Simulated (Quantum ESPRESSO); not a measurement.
# Neighbours in CuRh₂S₄, shell by shell

Cuprorhodsite (CuRh₂S₄) in the cubic space group Fd3̄m; a = 9.642 Å. The picture shows the structure after relaxing cell and atoms with LDA in Quantum ESPRESSO.

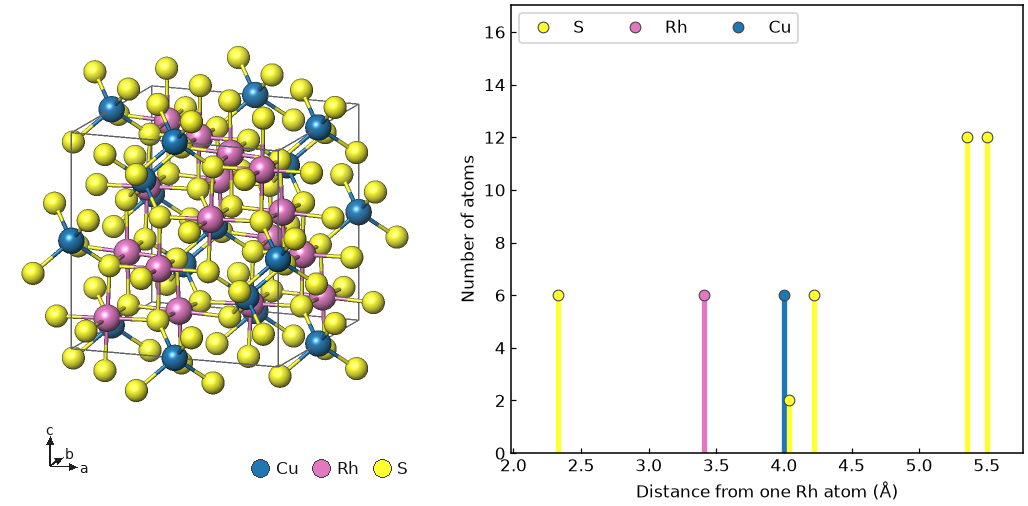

Counting outward from one Rh, the atoms come in shells: 6 S at 2.33 Å, 6 Rh at 3.41 Å, 6 Cu at 4.00 Å and 2 S at 4.03 Å. A pair distribution function has its peaks at these distances, each broadened by the atoms' motion. The nearest other Rh atoms lie 3.41 Å away, 1.46 times as far as the first shell.

```
distance (Å)  element  atoms
       2.332        S      6
       3.409       Rh      6
       3.997       Cu      6
       4.035        S      2
       4.224        S      6
       5.355        S     12
       5.499        S     12
```

The relaxed cell's volume is 4.5 % smaller than the measured one.

Run time: 22 min on 4 MPI ranks of Arm Neoverse V1, shared host (Quantum ESPRESSO's pw.x, cell relaxation, LDA, spin-polarised, CuRh2S4, 14 atoms, k-mesh 5×5×5, cutoff 544.2 eV).

[This study's Quantum ESPRESSO runs used version 7.5.]
